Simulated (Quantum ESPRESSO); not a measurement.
# NaCl (Fm-3m): modes at Γ and the response to a field, part 2 of 2

Which modes does NaCl (Fm-3m) have at the zone centre?

Quantum ESPRESSO 7.5; DFT LDA, scalar-relativistic, plane waves, PseudoDojo norm-conserving pseudopotentials.

So far. Step 2 (A first look): A gap of 4.7 eV opens on this mesh, so the crystal is taken as an insulator; the start stands at -2.2 GPa. Step 4 (Ground state): The cell stands at -0.002 GPa, close enough for phonons. The relaxed cell has a = 5.466 Å (conventional setting).

The database entry behind the starting cell differs from later determinations by our own check (an axis about 0.4 % short against later determinations), so it need not match the best structure at ambient conditions.

## Step 5: Zone-centre response

At q = 0 one unit cell holds all displacements; symmetry groups them into irreducible representations that are solved one by one. The response to a field gives ε∞ and the Born charges, which polar modes need.

File ph.in:

```
phonons
 &inputph
    prefix='x',
    outdir='./tmp',
    fildyn='g.dyn',
    tr2_ph=1.0d-18,
    epsil=.true.,
 /
0.000000000000 0.000000000000 0.000000000000
```

Launch:

```
OMP_NUM_THREADS=1 mpirun -n 4 ph.x -nk 4 -in ph.in > ph.out
```

The log of the run:

```text
[banners, grids, parts of the stress and lines that vanish by symmetry left out]
[banner, memory and clock lines left out]
Program PHONON v.7.5

     ./tmp/x.save/

     IMPORTANT: XC functional enforced from input :
     Exchange-correlation= PW
                           (   1   4   0   0   0   0   0)
     Any further DFT definition will be discarded
     Please, verify this is what you really want

     G-vector sticks info

     Reading collected, re-writing distributed wavefunctions in ./tmp/

     Number and degeneracy of irreps per q-point
       N         xq(1)         xq(2)         xq(3)   N irreps
       1   0.000000000   0.000000000   0.000000000       2
        3   3

     Calculation of q =    0.0000000   0.0000000   0.0000000

     phonons

     bravais-lattice index     =            2
     lattice parameter (alat)  =      10.3291  a.u.
     unit-cell volume          =     275.5008 (a.u.)^3
     number of atoms/cell      =            2
     number of atomic types    =            2
     kinetic-energy cut-off    =      97.0000  Ry
     charge density cut-off    =     388.0000  Ry
     convergence threshold     =      1.0E-18
     beta                      =       0.7000
     number of iterations used =            4
     Exchange-correlation= PW
                           (   1   4   0   0   0   0   0)

     celldm(1)=   10.32906  celldm(2)=    0.00000  celldm(3)=    0.00000
     celldm(4)=    0.00000  celldm(5)=    0.00000  celldm(6)=    0.00000

     crystal axes: (cart. coord. in units of alat)
               a(1) = ( -0.5000  0.0000  0.5000 )
               a(2) = (  0.0000  0.5000  0.5000 )
               a(3) = ( -0.5000  0.5000  0.0000 )

     reciprocal axes: (cart. coord. in units 2 pi/alat)
               b(1) = ( -1.0000 -1.0000  1.0000 )
               b(2) = (  1.0000  1.0000  1.0000 )
               b(3) = ( -1.0000  1.0000 -1.0000 )

     Atoms inside the unit cell:

     Cartesian axes

     site n.  atom      mass           positions (alat units)
        1  Na     22.9898   tau(    1) = (    0.00000    0.00000    0.00000  )
        2  Cl     35.4500   tau(    2) = (   -0.50000    0.50000    0.50000  )

     Computing dynamical matrix for
                    q = (   0.0000000   0.0000000   0.0000000 )

     49 Sym.Ops. (with q -> -q+G )

     G cutoff = 1048.5615  (  35629 G-vectors)     FFT grid: ( 45, 45, 45)
     number of k points=    29
                       cart. coord. in units 2pi/alat
        k(    1) = (   0.0000000   0.0000000   0.0000000), wk =   0.0039062
        k(    2) = (  -0.1250000   0.1250000  -0.1250000), wk =   0.0312500
        k(    3) = (  -0.2500000   0.2500000  -0.2500000), wk =   0.0312500
        [... further k-points left out ...]

     PseudoPot. # 1 for Na read from file:
     ./pseudo/Na.upf
     Pseudo is Norm-conserving, Zval =  9.0
     Using radial grid of 1968 points,  4 beta functions with:
                l(1) =   0
                l(2) =   0
                l(3) =   1
                l(4) =   1

     PseudoPot. # 2 for Cl read from file:
     ./pseudo/Cl.upf
     Pseudo is Norm-conserving + core correction, Zval =  7.0
     Using radial grid of 1016 points,  6 beta functions with:
                l(1) =   0
                l(2) =   0
                l(3) =   1
                l(4) =   1
                l(5) =   2
                l(6) =   2

     Mode symmetry, O_h (m-3m)  point group:

     Electric field:
     Dielectric constant
     Born effective charges as d Force / d E

     Atomic displacements:
     There are    2 irreducible representations

     Representation     1      3 modes -  To be done

     Representation     2      3 modes -  To be done

     Alpha used in Ewald sum =   2.8000

     Electric Fields Calculation

      iter #   1   av.it.:   6.0
      thresh= 1.000E-02 alpha_mix =  0.700 |ddv_scf|^2 =  4.905E-08

      iter #   2   av.it.:  12.1
      thresh= 2.215E-05 alpha_mix =  0.700 |ddv_scf|^2 =  7.291E-09

      iter #   3   av.it.:  11.7
      thresh= 8.539E-06 alpha_mix =  0.700 |ddv_scf|^2 =  3.259E-11

      iter #   4   av.it.:  12.0
      thresh= 5.708E-07 alpha_mix =  0.700 |ddv_scf|^2 =  3.322E-13

      iter #   5   av.it.:  12.0
      thresh= 5.764E-08 alpha_mix =  0.700 |ddv_scf|^2 =  2.268E-15

      iter #   6   av.it.:  12.0
      thresh= 4.763E-09 alpha_mix =  0.700 |ddv_scf|^2 =  7.480E-18

      iter #   7   av.it.:  13.1
      thresh= 2.735E-10 alpha_mix =  0.700 |ddv_scf|^2 =  2.232E-20

     End of electric fields calculation

          Dielectric constant in cartesian axis

          (       2.677455638       0.000000000       0.000000000 )
          (       0.000000000       2.677455638      -0.000000000 )
          (       0.000000000      -0.000000000       2.677455638 )

          Effective charges (d Force / dE) in cartesian axis without acoustic sum rule applied (asr)

           atom    1  Na    Mean Z*:        1.07338
      Ex  (        1.07338       -0.00000       -0.00000 )
      Ey  (       -0.00000        1.07338       -0.00000 )
      Ez  (       -0.00000       -0.00000        1.07338 )
           atom    2  Cl    Mean Z*:       -1.07382
      Ex  (       -1.07382       -0.00000        0.00000 )
      Ey  (       -0.00000       -1.07382       -0.00000 )
      Ez  (        0.00000       -0.00000       -1.07382 )

          Effective charges Sum: Mean:       -0.00045
             -0.00045       -0.00000       -0.00000
             -0.00000       -0.00045       -0.00000
              0.00000       -0.00000       -0.00045

          Effective charges (d Force / dE) in cartesian axis with asr applied:
           atom    1  Na    Mean Z*:        1.07360
      E*x (        1.07360       -0.00000       -0.00000 )
      E*y (       -0.00000        1.07360        0.00000 )
      E*z (       -0.00000        0.00000        1.07360 )
           atom    2  Cl    Mean Z*:       -1.07360
      E*x (       -1.07360        0.00000        0.00000 )
      E*y (        0.00000       -1.07360       -0.00000 )
      E*z (        0.00000       -0.00000       -1.07360 )

     Representation #   1 modes #   1   2   3

     Self-consistent Calculation

      iter #   1   av.it.:   6.0
      thresh= 1.000E-02 alpha_mix =  0.700 |ddv_scf|^2 =  2.268E-07

      iter #   2   av.it.:  12.5
      thresh= 4.762E-05 alpha_mix =  0.700 |ddv_scf|^2 =  2.748E-08

      iter #   3   av.it.:  12.0
      thresh= 1.658E-05 alpha_mix =  0.700 |ddv_scf|^2 =  2.989E-10

      iter #   4   av.it.:  12.0
      thresh= 1.729E-06 alpha_mix =  0.700 |ddv_scf|^2 =  9.830E-13

      iter #   5   av.it.:  12.7
      thresh= 9.915E-08 alpha_mix =  0.700 |ddv_scf|^2 =  1.322E-14

      iter #   6   av.it.:  12.6
      thresh= 1.150E-08 alpha_mix =  0.700 |ddv_scf|^2 =  2.648E-17

      iter #   7   av.it.:  13.0
      thresh= 5.145E-10 alpha_mix =  0.700 |ddv_scf|^2 =  3.670E-19

     End of self-consistent calculation

     Convergence has been achieved

     Representation #   2 modes #   4   5   6

     Self-consistent Calculation

      iter #   1   av.it.:   7.7
      thresh= 1.000E-02 alpha_mix =  0.700 |ddv_scf|^2 =  1.070E-06

      iter #   2   av.it.:  12.7
      thresh= 1.034E-04 alpha_mix =  0.700 |ddv_scf|^2 =  1.127E-08

      iter #   3   av.it.:  12.9
      thresh= 1.062E-05 alpha_mix =  0.700 |ddv_scf|^2 =  1.645E-09

      iter #   4   av.it.:  12.3
      thresh= 4.055E-06 alpha_mix =  0.700 |ddv_scf|^2 =  4.376E-12

      iter #   5   av.it.:  12.9
      thresh= 2.092E-07 alpha_mix =  0.700 |ddv_scf|^2 =  1.801E-14

      iter #   6   av.it.:  12.3
      thresh= 1.342E-08 alpha_mix =  0.700 |ddv_scf|^2 =  1.511E-16

      iter #   7   av.it.:  12.8
      thresh= 1.229E-09 alpha_mix =  0.700 |ddv_scf|^2 =  1.880E-18

      iter #   8   av.it.:  13.1
      thresh= 1.371E-10 alpha_mix =  0.700 |ddv_scf|^2 =  4.822E-21

     End of self-consistent calculation

     Convergence has been achieved

     Number of q in the star =    1
     List of q in the star:
          1   0.000000000   0.000000000   0.000000000

          Dielectric constant in cartesian axis

          (       2.677455638       0.000000000       0.000000000 )
          (       0.000000000       2.677455638      -0.000000000 )
          (       0.000000000      -0.000000000       2.677455638 )

          Effective charges (d Force / dE) in cartesian axis without acoustic sum rule applied (asr)

           atom    1  Na    Mean Z*:        1.07338
      Ex  (        1.07338       -0.00000       -0.00000 )
      Ey  (       -0.00000        1.07338       -0.00000 )
      Ez  (       -0.00000       -0.00000        1.07338 )
           atom    2  Cl    Mean Z*:       -1.07382
      Ex  (       -1.07382       -0.00000        0.00000 )
      Ey  (       -0.00000       -1.07382       -0.00000 )
      Ez  (        0.00000       -0.00000       -1.07382 )

          Effective charges Sum: Mean:       -0.00045
             -0.00045       -0.00000       -0.00000
             -0.00000       -0.00045       -0.00000
              0.00000       -0.00000       -0.00045

          Effective charges (d Force / dE) in cartesian axis with asr applied:
           atom    1  Na    Mean Z*:        1.07360
      E*x (        1.07360       -0.00000       -0.00000 )
      E*y (       -0.00000        1.07360        0.00000 )
      E*z (       -0.00000        0.00000        1.07360 )
           atom    2  Cl    Mean Z*:       -1.07360
      E*x (       -1.07360        0.00000        0.00000 )
      E*y (        0.00000       -1.07360       -0.00000 )
      E*z (        0.00000       -0.00000       -1.07360 )

     Diagonalizing the dynamical matrix

     q = (    0.000000000   0.000000000   0.000000000 )

 **************************************************************************
     freq (    1) =       0.112350 [THz] =       3.747579 [cm-1]
     freq (    2) =       0.112350 [THz] =       3.747579 [cm-1]
     freq (    3) =       0.112350 [THz] =       3.747579 [cm-1]
     freq (    4) =       5.652087 [THz] =     188.533322 [cm-1]
     freq (    5) =       5.652087 [THz] =     188.533322 [cm-1]
     freq (    6) =       5.652087 [THz] =     188.533322 [cm-1]
 **************************************************************************

     Mode symmetry, O_h (m-3m)  point group:

     freq (   1-   3) =          3.7  [cm-1]   --> T_1u G_15  G_4- I
     freq (   4-   6) =        188.5  [cm-1]   --> T_1u G_15  G_4- I
```

Elapsed: 1.8 min, on 4 MPI ranks of Arm Neoverse V2, shared host.

This step gave:

- miss of the charge sum rule: 4.40e-4 e
- largest acoustic frequency at the zone centre before the sum rule: 3.75 cm⁻¹
- highest optical zone-centre mode (no LO-TO term): 188.5 cm⁻¹
- lowest optical zone-centre mode: 188.5 cm⁻¹
- mean high-frequency dielectric constant: 2.678
- largest Born charge in size (third of the trace): 1.074 e

Born charge (rows field, columns displacement), before the sum rule (e), principal values of the symmetric part by kind of site:

| atom | atoms with these values | low | middle | high | mean |
| --- | --- | --- | --- | --- | --- |
| Na1 | 1 | 1.07 | 1.07 | 1.07 | 1.07 |
| Cl2 | 1 | -1.07 | -1.07 | -1.07 | -1.07 |

In full for Cl2:

```
-1.07  0.00  0.00
 0.00 -1.07  0.00
 0.00  0.00 -1.07
```

High-frequency dielectric tensor:

```
2.68 0.00 0.00
0.00 2.68 0.00
0.00 0.00 2.68
```

The acoustic modes at Γ come out as far as 3.8 cm⁻¹ from zero, where they should vanish, a small numerical error; the Born charges miss their sum rule by 4.4e-4 e, which is good.

## Step 6: Modes with the sum rule

A rigid shift of the crystal must cost nothing, but grids and finite bases break this; the acoustic sum rule is imposed before the matrix is diagonalised again. With Born charges the intensities follow, and the static dielectric tensor.

File dynmat.in:

```
 &input
    fildyn='g.dyn',
    asr='simple',
    fileig='dynmat.eig',
    lperm=.true.,
 /
```

Launch:

```
dynmat.x -in dynmat.in > dynmat.out
```

The log of the run:

```text
[banner, memory and clock lines left out]
Program DYNMAT v.7.5

     Reading Dynamical Matrix from file g.dyn
     ...Force constants read
     ...epsilon and Z* read
     A direction for q was not specified:TO-LO splitting will be absent

     Polarizability (A^3 units)
     multiply by 0.641374 for Clausius-Mossotti correction
         5.449636    0.000000    0.000000
         0.000000    5.449636   -0.000000
         0.000000   -0.000000    5.449636

     IR activities are in (D/A)^2/amu units

# mode   [cm-1]    [THz]      IR
    1     -0.00   -0.0000    0.0000
    2     -0.00   -0.0000    0.0000
    3     -0.00   -0.0000    0.0000
    4    188.47    5.6503    1.9068
    5    188.47    5.6503    1.9068
    6    188.47    5.6503    1.9068

Electronic dielectric permittivity tensor (relative, adimensional)
         2.677456    0.000000    0.000000
         0.000000    2.677456   -0.000000
         0.000000   -0.000000    2.677456

 ... with zone-center polar mode contributions
         5.481798    0.000000    0.000000
         0.000000    5.481798    0.000000
         0.000000    0.000000    5.481798
```

The job ended after 0.46 s (1 thread).

Numbers from this step:

```yaml
mean_static_dielectric_constant: 5.482
```

Unit eigenvectors of the mass-weighted matrix after the sum rule; no LO-TO term. Modes at Γ, with each element's share of the kinetic energy:

| mode | frequency (cm⁻¹) | symmetry | Na % | Cl % |
| --- | --- | --- | --- | --- |
| 1 | 0.0 | acoustic | 39 | 61 |
| 2 | 0.0 | acoustic | 39 | 61 |
| 3 | 0.0 | acoustic | 39 | 61 |
| 4 | 188.5 | T1u | 61 | 39 |
| 5 | 188.5 | T1u | 61 | 39 |
| 6 | 188.5 | T1u | 61 | 39 |

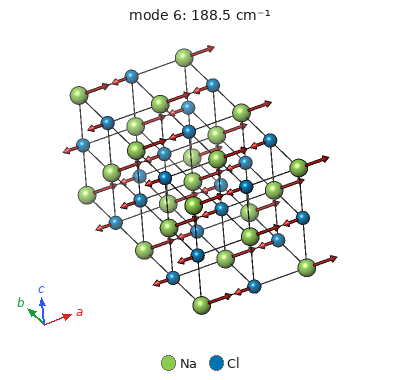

Displacement patterns of mode 6 at Γ; arrows are exaggerated. 1×2×1 conventional cells are drawn. Some periodic images of atoms are drawn too.

Degenerate modes summed, no LO-TO term. Infrared lines, with heights relative to the strongest:

| position (cm⁻¹) | lines merged | label | IR intensity, relative |
| --- | --- | --- | --- |
| 188 | 3 | T1u | 100 |

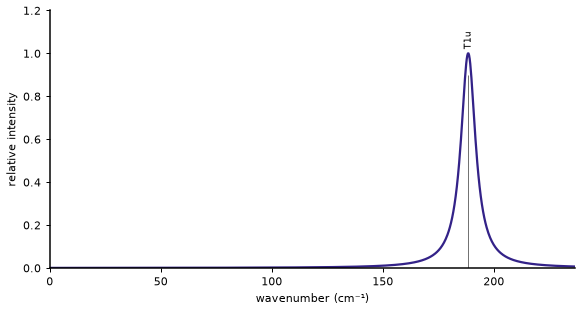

The infrared spectrum, broadened with Lorentzians of width 8 cm⁻¹; bars mark the lines.

Static dielectric tensor (ions relaxed, fixed cell):

```
5.48 0.00 0.00
0.00 5.48 0.00
0.00 0.00 5.48
```

The rule moves no optical mode by more than 0.1 cm⁻¹.

## Step 7: The LO-TO splitting (1 0 0)

A longitudinal polar mode sets up a macroscopic field that stiffens it; the term hangs on the direction from which q goes to zero.

File dynmat.in:

```
 &input
    fildyn='g.dyn',
    asr='simple',
    fileig='dynmat.eig',
    q(1)=1.0,
    q(2)=0.0,
    q(3)=0.0,
 /
```

Launch:

```
dynmat.x -in dynmat.in > dynmat.out
```

The log of the run:

```text
[banner, memory and clock lines left out]
Program DYNMAT v.7.5

     Reading Dynamical Matrix from file g.dyn
     ...Force constants read
     ...epsilon and Z* read

     Polarizability (A^3 units)
     multiply by 0.641374 for Clausius-Mossotti correction
         5.449636    0.000000    0.000000
         0.000000    5.449636   -0.000000
         0.000000   -0.000000    5.449636

     IR activities are in (D/A)^2/amu units

# mode   [cm-1]    [THz]      IR
    1     -0.00   -0.0000    0.0000
    2     -0.00   -0.0000    0.0000
    3     -0.00   -0.0000    0.0000
    4    188.47    5.6503    1.9068
    5    188.47    5.6503    1.9068
    6    269.68    8.0849    1.9068
```

Wall time 0.46 s (1 thread).

This step gave:

* highest mode moved by the LO-TO term: 269.7 cm⁻¹

Zone-centre frequencies as printed; negative means imaginary. Modes:

| mode | frequency (cm⁻¹) |
| --- | --- |
| 1 | 0 |
| 2 | 0 |
| 3 | 0 |
| 4 | 188.5 |
| 5 | 188.5 |
| 6 | 269.7 |

The field moves one mode, from 188 to 270 cm⁻¹; the others stay.

## Step 8: Summary of results

```
space group after relaxation                                           : Fm-3m
volume per atom                                                        : 20.4 Å³
gap on the k-mesh                                                      : 5.07 eV
highest optical zone-centre mode (no LO-TO term)                       : 188.5 cm⁻¹
highest mode moved by the LO-TO term                                   : 269.7 cm⁻¹
mean high-frequency dielectric constant                                : 2.68
largest Born charge in size (third of the trace)                       : 1.07 e
mean static dielectric constant                                        : 5.48
imaginary optical modes at the zone centre (no q mesh in this session) : none
```

In words: At the LDA level the optical modes of NaCl (Fm-3m) at the zone centre (no LO-TO term) lie at 188 cm⁻¹. Along the directions run, the highest mode that the macroscopic field moves lies at 270 cm⁻¹. Lattice motion raises the mean dielectric constant from 2.678 to 5.482. The Born charge of Cl is -1.074 e against a formal charge of -1, close to the ionic value. The Lyddane-Sachs-Teller relation holds: (ωLO/ωTO)² is 2.05 and ε₀/ε∞ is 2.05. These are harmonic frequencies at zero temperature: anharmonic shifts and linewidths and thermal expansion are left out.

[Host names and launcher messages were left out of these logs when they were recorded.]

[Logs are printed without paths, hosts, clocks, repeated set-up lines and the standing remarks that a program may print on its own settings, such as how far it seeks lower states.]

[Hosts, paths, dates, database ids (printed as entryN), source tags and the programs' standing remarks are cut or masked in the printed files.]
